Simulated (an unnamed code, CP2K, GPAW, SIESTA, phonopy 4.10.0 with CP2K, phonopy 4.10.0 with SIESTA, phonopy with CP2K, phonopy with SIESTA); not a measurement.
# GaN (P6_3mc): zone-centre modes from displaced atoms, part 2 of 2

Wanted: relaxed cell and Γ modes of GaN (P6_3mc), from more than one program.

unnamed code; DFT PBE, scalar-relativistic, plane waves, PAW (first level; the others are named where they enter).

So far, highest optical zone-centre mode (no LO-TO term) (cm⁻¹): step 5 (reference phonons by linear response, PBE) 656; step 9 (from forces to phonons, CP2K PBE DZVP-MOLOPT-SR-GTH) 668.

The database entry behind the starting cell differs from later determinations by our own check (about 0.3 % short, ideal inner coordinate), so it need not match the best structure at ambient conditions.

## 12. Displaced cells, SIESTA PBE DZP

Input file forces.py:

```python
import os
import numpy as np
from ase.io import read, write
from ase.units import Rydberg
from ase.calculators.siesta import Siesta
from ase.calculators.siesta.parameters import Species
from glob import glob

def calculator(label):
    return Siesta(label='siesta', directory=label, command='mpirun -n 4 siesta < PREFIX.fdf > PREFIX.out', xc='PBE', basis_set='DZP',
                  energy_shift=0.005 * Rydberg, mesh_cutoff=800 * Rydberg, spin='non-polarized', pseudo_path=os.path.abspath('pseudo'), symlink_pseudos=True,
                  species=[Species(symbol=e, basis_set='DZP', pseudopotential=e + '.psml') for e in ['Ga', 'N']],
                  fdf_arguments={'kgrid.MonkhorstPack': ['9 0 0 0.0', '0 9 0 0.0', '0 0 6 0.0'], 'SCF.DM.Tolerance': 1e-6, 'MaxSCFIterations': 200, 'SCF.MustConverge': True,
                                 'ElectronicTemperature': '0.01 eV', 'SCF.Mixer.Weight': 0.2, 'SCF.Mixer.History': 8, 'Diag.ParallelOverK': True,
                                 'Grid.CellSampling': ['0.5 0.5 0.0', '0.5 0.0 0.5', '0.0 0.5 0.5']})

forces = []
for name in sorted(glob('POSCAR-*')):
    atoms = read(name, format='vasp')
    atoms.calc = calculator(name.replace('POSCAR', 'disp'))
    forces.append(atoms.get_forces())
    print(name, 'energy', round(atoms.get_potential_energy(), 6), 'eV  largest force', round(float(abs(forces[-1]).max()), 5), 'eV/A', flush=True)
np.save('forces.npy', np.array(forces))
```

Input file POSCAR:

```
Ga N 
 1.0000000000000000
     3.2183727978933327    0.0000000000000000    0.0000000000000000
    -1.6091863989466664    2.7871926018244269    0.0000000000000000
     0.0000000000000000    0.0000000000000000    5.2431524999999990
 Ga  N  
   2   2
Direct
  0.3333333333333333  0.6666666666666666 -0.0009190000000000
  0.6666666666666666  0.3333333333333333  0.4990810000000000
  0.3333333333333333  0.6666666666666666  0.3759212000000000
  0.6666666666666666  0.3333333333333333  0.8759212000000001
```

Input file displace.py:

```python
import phonopy
from phonopy.interface.calculator import read_crystal_structure, write_supercells_with_displacements

cell, info = read_crystal_structure('POSCAR', interface_mode='vasp')
ph = phonopy.Phonopy(cell, supercell_matrix=[1, 1, 1], primitive_matrix='P')
ph.generate_displacements(distance=0.01)
write_supercells_with_displacements('vasp', ph.supercell, ph.supercells_with_displacements)
ph.save('phonopy_disp.yaml')
print(len(ph.supercells_with_displacements), 'displaced supercells of', len(ph.supercell), 'atoms')
```

Command:

```bash
> python displace.py
> python forces.py
```

Worked out from the results:

| Quantity | Value |
| --- | --- |
| net force left over, by displaced cell | 2.30e-4, 3.10e-4, 7.20e-4, 3.40e-4 eV/Å |

The largest force components lie between 0.14 and 0.18 eV/Å.

## 13. Force constants by phonopy, SIESTA PBE DZP

Input file phonons.py:

```python
import numpy as np
import phonopy

ph = phonopy.load('phonopy_disp.yaml', produce_fc=False, is_nac=False)
f = np.load('forces.npy')
ph.forces = f - f.mean(axis=1, keepdims=True)
ph.produce_force_constants()
ph.symmetrize_force_constants()
ph.run_qpoints([[0, 0, 0]])
print('THz', np.round(ph.qpoints.frequencies[0], 3))
ph.set_irreps([0, 0, 0], degeneracy_tolerance=0.05)
ph.show_irreps()
```

Command:

```bash
> python phonons.py
```

Worked out from the results:

```
highest optical zone-centre mode (no LO-TO term) : 658.6 cm⁻¹
lowest optical zone-centre mode                  : 139.5 cm⁻¹
```

No LO-TO term; unit eigenvectors of the mass-weighted matrix. The modes at Γ (shares of kinetic energy by element, %):

```csv
mode,frequency (cm⁻¹),Ga %,N %
1,0.0,83,17
2,0.0,83,17
3,0.0,83,17
4,139.5,87,13
5,139.5,87,13
6,343.3,100,0
7,519.2,17,83
8,543.4,17,83
9,543.4,17,83
10,549.3,13,87
11,549.3,13,87
12,658.6,0,100
```

The highest optical mode goes from 656.2 cm⁻¹ in the first level to 658.6 cm⁻¹ in the same cell.

## 14. Side by side: unnamed-code PBE and SIESTA PBE DZP

Modes are paired by rank here, not by symmetry.

Worked out from the results:

| Quantity | Value |
| --- | --- |
| root-mean-square difference | 15.97 cm⁻¹ |
| largest difference | 24.13 cm⁻¹ |

Mode numbers are those of the first run; the acoustic modes at Γ are left out. Frequencies side by side, by row:

| q (reciprocal lattice) | mode | unnamed-code PBE (cm⁻¹) | SIESTA PBE DZP (cm⁻¹) |
| --- | --- | --- | --- |
| 0 0 0 | 4 | 136.2 | 139.5 |
| 0 0 0 | 5 | 136.2 | 139.5 |
| 0 0 0 | 6 | 319.1 | 343.3 |
| 0 0 0 | 7 | 501.1 | 519.2 |
| 0 0 0 | 8 | 524.2 | 543.4 |
| 0 0 0 | 9 | 524.2 | 543.4 |
| 0 0 0 | 10 | 531.7 | 549.3 |
| 0 0 0 | 11 | 531.7 | 549.3 |
| 0 0 0 | 12 | 656.2 | 658.6 |

The largest difference on the solved modes is 24.1 cm⁻¹, 3.7 % of the first level's highest frequency, between 319 and 343 cm⁻¹ as paired by rank.

## 15. Relaxing the atoms, CP2K GFN1-xTB

The cell is kept, and the atoms are brought to rest at this level, so that the force constants belong to its own geometry. Extended tight binding keeps a minimal basis and fitted matrix elements, to save cost against DFT; its parameters were fitted to molecules.

This step: GFN1-xTB tight binding, periodic (CP2K 2026.2).

Input file relax.py:

```python
import os
import numpy as np
from ase.io import read, write
from ase.calculators.cp2k import CP2K
from ase.constraints import FixSymmetry
from ase.optimize import BFGS

INP = '''&FORCE_EVAL
 &DFT
  &QS
   METHOD xTB
   EPS_DEFAULT 1E-12
   &XTB
    GFN_TYPE 1
    DO_EWALD T
    CHECK_ATOMIC_CHARGES F
   &END
  &END
  &POISSON
   &EWALD
    EWALD_TYPE SPME
    ALPHA 1.0
    GMAX 75
   &END
  &END
  &KPOINTS
   SCHEME MONKHORST-PACK 9 9 6
   GAMMA_CENTERED T
  &END
  &SCF
   EPS_SCF 1E-6
   SCF_GUESS ATOMIC
   ADDED_MOS 8
   &DIAGONALIZATION
   &END
   &MIXING
    METHOD BROYDEN_MIXING
    ALPHA 0.2
    NBUFFER 10
   &END
   &SMEAR
    METHOD FERMI_DIRAC
    ELECTRONIC_TEMPERATURE 300
   &END
  &END
 &END
&END'''

def calculator(label):
    return CP2K(command='mpirun -n 4 cp2k.psmp -s', label=label, xc=None, basis_set=None, basis_set_file=None, potential_file=None,
                pseudo_potential=None, cutoff=None, max_scf=200, poisson_solver=None, stress_tensor=False, print_level='MEDIUM', inp=INP)

atoms = read('POSCAR')
atoms.set_constraint(FixSymmetry(atoms, symprec=1e-3))
atoms.calc = calculator('relax')
opt = BFGS(atoms, trajectory='relax.traj')
if not opt.run(fmax=0.002, steps=80):
    raise RuntimeError('relaxation not converged')
print('cell', atoms.cell.cellpar().round(4), 'volume per atom', round(atoms.get_volume() / len(atoms), 4))
```

Input file POSCAR:

```
Ga N 
 1.0000000000000000
     3.2183728390198172   -0.0000000000288673    0.0000000000000000
    -1.6091864194849090    2.7871926374554410   -0.0000000000000000
     0.0000000000000000    0.0000000000000000    5.2431525377207340
 Ga  N  
   2   2
Direct
  0.3333333333333333  0.6666666666666665 -0.0008644883178010
  0.6666666666666666  0.3333333333333334  0.4991355116821989
  0.3333333333333333  0.6666666666666665  0.3758644883178011
  0.6666666666666666  0.3333333333333334  0.8758644883178011
```

Command:

```bash
> python relax.py
```

Relaxation path:

```
step  energy less that of the first step (eV)  largest force (eV/Å)
   1                                   0.0000                0.2418
   2                                  -0.0029                0.1714
   3                                  -0.0056                0.0113
   4                                  -0.0056                0.0005
```

The atoms that moved most (Å):

| atom | dx | dy | dz | length |
| --- | --- | --- | --- | --- |
| Ga2 | 0.000 | 0.000 | 0.011 | 0.011 |
| N4 | 0.000 | 0.000 | -0.011 | 0.011 |
| N3 | 0.000 | 0.000 | -0.011 | 0.011 |
| Ga1 | 0.000 | 0.000 | 0.011 | 0.011 |

The relaxed structure:

```
Ga N
1.0
     3.21837    0.00000    0.00000
    -1.60919    2.78719    0.00000
     0.00000    0.00000    5.24315
Ga N
2 2
Cartesian
  0.0000 1.8581 0.0068
  1.6092 0.9291 2.6284
  0.0000 1.8581 1.9594
  1.6092 0.9291 4.5809
```

The free energy falls by 1.4 meV an atom, and the optimiser's largest gradient ends at 4.8e-4 eV/Å.

## 16. Forces on displaced atoms, CP2K GFN1-xTB

Input file forces.py:

```python
import os
import numpy as np
from ase.io import read, write
from ase.calculators.cp2k import CP2K
from glob import glob

INP = '''&FORCE_EVAL
 &DFT
  &QS
   METHOD xTB
   EPS_DEFAULT 1E-12
   &XTB
    GFN_TYPE 1
    DO_EWALD T
    CHECK_ATOMIC_CHARGES F
   &END
  &END
  &POISSON
   &EWALD
    EWALD_TYPE SPME
    ALPHA 1.0
    GMAX 75
   &END
  &END
  &KPOINTS
   SCHEME MONKHORST-PACK 9 9 6
   GAMMA_CENTERED T
  &END
  &SCF
   EPS_SCF 1E-6
   SCF_GUESS ATOMIC
   ADDED_MOS 8
   &DIAGONALIZATION
   &END
   &MIXING
    METHOD BROYDEN_MIXING
    ALPHA 0.2
    NBUFFER 10
   &END
   &SMEAR
    METHOD FERMI_DIRAC
    ELECTRONIC_TEMPERATURE 300
   &END
  &END
 &END
&END'''

def calculator(label):
    return CP2K(command='mpirun -n 4 cp2k.psmp -s', label=label, xc=None, basis_set=None, basis_set_file=None, potential_file=None,
                pseudo_potential=None, cutoff=None, max_scf=200, poisson_solver=None, stress_tensor=False, print_level='MEDIUM', inp=INP)

forces = []
for name in sorted(glob('POSCAR-*')):
    atoms = read(name, format='vasp')
    atoms.calc = calculator(name.replace('POSCAR', 'disp'))
    forces.append(atoms.get_forces())
    print(name, 'energy', round(atoms.get_potential_energy(), 6), 'eV  largest force', round(float(abs(forces[-1]).max()), 5), 'eV/A', flush=True)
    atoms.calc.close()
np.save('forces.npy', np.array(forces))
```

Input file POSCAR:

```
Ga N 
 1.0000000000000000
     3.2183727978933327    0.0000000000000000    0.0000000000000000
    -1.6091863989466664    2.7871926018244269    0.0000000000000000
     0.0000000000000000    0.0000000000000000    5.2431524999999990
 Ga  N  
   2   2
Direct
  0.3333333333333333  0.6666666666666666  0.0012987000000000
  0.6666666666666666  0.3333333333333333  0.5012987000000000
  0.3333333333333333  0.6666666666666666  0.3737013000000000
  0.6666666666666666  0.3333333333333333  0.8737013000000000
```

displace.py, as its differences from that of step 12:

```diff
@@ -5,3 +5,3 @@
 ph = phonopy.Phonopy(cell, supercell_matrix=[1, 1, 1], primitive_matrix='P')
-ph.generate_displacements(distance=0.01)
+ph.generate_displacements(distance=0.03)
 write_supercells_with_displacements('vasp', ph.supercell, ph.supercells_with_displacements)
```

Command:

```bash
> python displace.py
> python forces.py
```

Numbers from this step:

* net force left over, by displaced cell: 0, 0, 0, 0 eV/Å

The largest force components lie between 0.31 and 0.42 eV/Å.

## 17. From forces to phonons, CP2K GFN1-xTB

phonons.py is that of step 13.

Command:

```bash
> python phonons.py
```

Worked out from the results:

```yaml
highest_optical_zone_centre_mode_no_lo_to_term: 538.6 cm⁻¹
lowest_optical_zone_centre_mode: 15.71 cm⁻¹
```

No LO-TO term; unit eigenvectors of the mass-weighted matrix. The modes at Γ (shares of kinetic energy by element, %):

```csv
mode,frequency (cm⁻¹),Ga %,N %
1,0.0,83,17
2,0.0,83,17
3,0.0,83,17
4,15.7,83,17
5,15.7,83,17
6,260.1,95,5
7,480.5,17,83
8,480.5,17,83
9,492.2,17,83
10,492.2,17,83
11,513.9,17,83
12,538.6,5,95
```

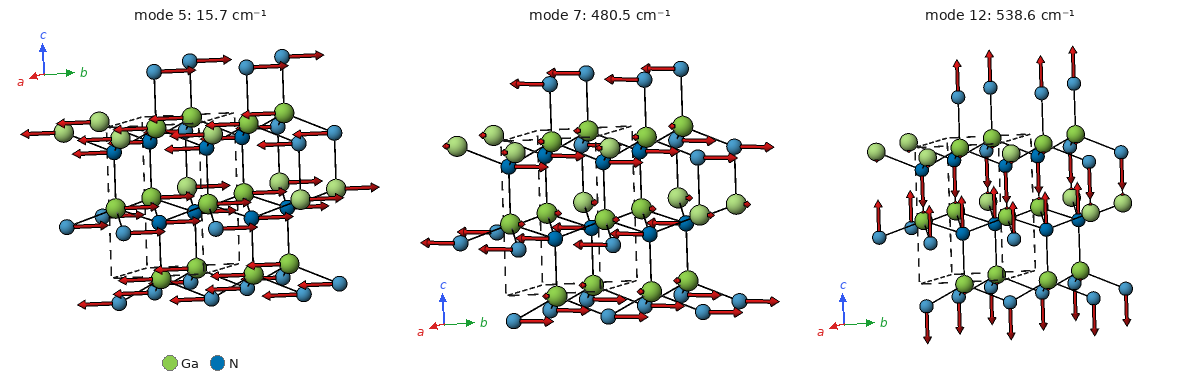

Displacement patterns of modes 5, 7 and 12 at Γ; arrows are exaggerated. 2×2×1 cells are drawn. Some periodic images of atoms are drawn too.

The highest optical mode goes from 656 cm⁻¹ in the first level to 539 cm⁻¹ in the same cell, which was relaxed with PBE and not with GFN1-xTB.

## 18. Side by side: unnamed-code PBE and CP2K GFN1-xTB

Worked out from the results:

| Quantity | Value |
| --- | --- |
| root-mean-square difference | 75.72 cm⁻¹ |
| largest difference | 120.5 cm⁻¹ |

Mode numbers are those of the first run; the acoustic modes at Γ are left out. Frequencies side by side, by row:

| q (reciprocal lattice) | mode | unnamed-code PBE (cm⁻¹) | CP2K GFN1-xTB (cm⁻¹) |
| --- | --- | --- | --- |
| 0 0 0 | 4 | 136.2 | 15.71 |
| 0 0 0 | 5 | 136.2 | 15.71 |
| 0 0 0 | 6 | 319.1 | 260.1 |
| 0 0 0 | 7 | 501.1 | 480.5 |
| 0 0 0 | 8 | 524.2 | 480.5 |
| 0 0 0 | 9 | 524.2 | 492.2 |
| 0 0 0 | 10 | 531.7 | 492.2 |
| 0 0 0 | 11 | 531.7 | 513.9 |
| 0 0 0 | 12 | 656.2 | 538.6 |

The largest difference on the solved modes is 120.5 cm⁻¹, 18 % of the first level's highest frequency, between 136 and 16 cm⁻¹ as paired by rank.

## 19. All levels side by side

Results are set side by side.

Optical modes at the zone centre, no LO-TO term. Levels:

```
                           level  volume (Å³/atom)  highest (cm⁻¹)  median (cm⁻¹)  lowest optical (cm⁻¹)  imaginary modes  CPU time (s)
                     unnamed PBE             11.76           656.2          524.2                  136.2                0         137.4
CP2K PBE DZVP-MOLOPT-SR-GTH 1200             11.76           667.8            534                  131.7                0             -
                  SIESTA PBE DZP             11.76           658.6          543.4                  139.5                0             -
                   CP2K GFN1-xTB             11.76           538.6          480.5                   15.7                0             -
```

The highest mode spans 538.6 to 667.8 cm⁻¹ over the rows.

## 20. Outcome

| Property | Result |
| --- | --- |
| space group after relaxation | P6_3mc |
| volume per atom | 11.8 Å³ |
| gap on the k-mesh | 1.71 eV |
| highest and lowest optical mode, unnamed-code PBE | 656 and 136 cm⁻¹ |
| highest and lowest optical mode, CP2K PBE DZVP-MOLOPT-SR-GTH 1200 | 668 and 132 cm⁻¹ |
| highest and lowest optical mode, SIESTA PBE DZP | 659 and 140 cm⁻¹ |
| highest and lowest optical mode, CP2K GFN1-xTB | 539 and 16 cm⁻¹ |
| highest optical zone-centre mode (no LO-TO term) (first level) | 656.2 cm⁻¹ |

What this shows: With unnamed-code PBE the optical modes of GaN at the zone centre run from 136 to 656 cm⁻¹, so it is stable at Γ. Without the LO-TO term the highest polar mode is the transverse one. In the first level's cell, CP2K PBE DZVP-MOLOPT-SR-GTH 1200 misses unnamed-code PBE by 1.4 %, and CP2K GFN1-xTB, the farthest, misses it by 12 % of its highest frequency (root mean square). Of the further levels CP2K PBE DZVP-MOLOPT-SR-GTH 1200 and SIESTA PBE DZP stand closest, 1.6 % apart by the same measure. The unnamed code's log warns that its response is not converged in the k mesh. Where modes are paired by rank, a crossing of modes can hide larger changes than these shares show. No phonons were obtained from GPAW PBE dzp. No row of the table has an imaginary mode at the zone centre; other wavevectors were not solved. No LO-TO term was added to the displaced-cell results, so polar modes near Γ lack their splitting. Fitted and semiempirical models are trusted only near the systems that they were fitted to. These are harmonic frequencies at zero temperature: anharmonic shifts and linewidths and thermal expansion are left out. The unnamed code's log warns that force constants on this k mesh are to be taken as unconverged.

Comparison with the measured values:

| quantity | measured | PBE |
| --- | --- | --- |
| lattice constant a (Å) | 3.189 | 3.218 (+0.9 %) |
| lattice constant c (Å) | 5.186 | 5.243 (+1.1 %) |
| band gap (least gap) (eV) | 3.51 | 1.71 (-1.80 eV) |

Measured values from arxiv:1710.05670 (2017) and arxiv:1708.04036 (2017).

Verdict: The lattice constant a is off by +0.9 %: fair agreement. The lattice constant c is off by +1.1 %: fair agreement. The band gap is off by -1.80 eV: a clear miss. Local and semilocal functionals usually give gaps below the measured ones. Zero-point and thermal motion shift the measured gap. The grades are ours: good and fair within 0.7 and 1.5 % for the lattice constant a and 0.8 and 2 % for the lattice constant c. For lattice constants the calculation has a static lattice, without zero-point motion or thermal expansion. As a rule both would widen the computed cell, so the excess over experiment is if anything larger than shown. Limits of convergence are named above.

[Host names and launcher messages were left out of these logs when they were recorded.]

[Logs are printed without paths, hosts, clocks, repeated set-up lines and the standing remarks that a program may print on its own settings, such as how far it seeks lower states.]

[Hosts, paths, dates, database ids (printed as entryN), source tags and the programs' standing remarks are cut or masked in the printed files.]
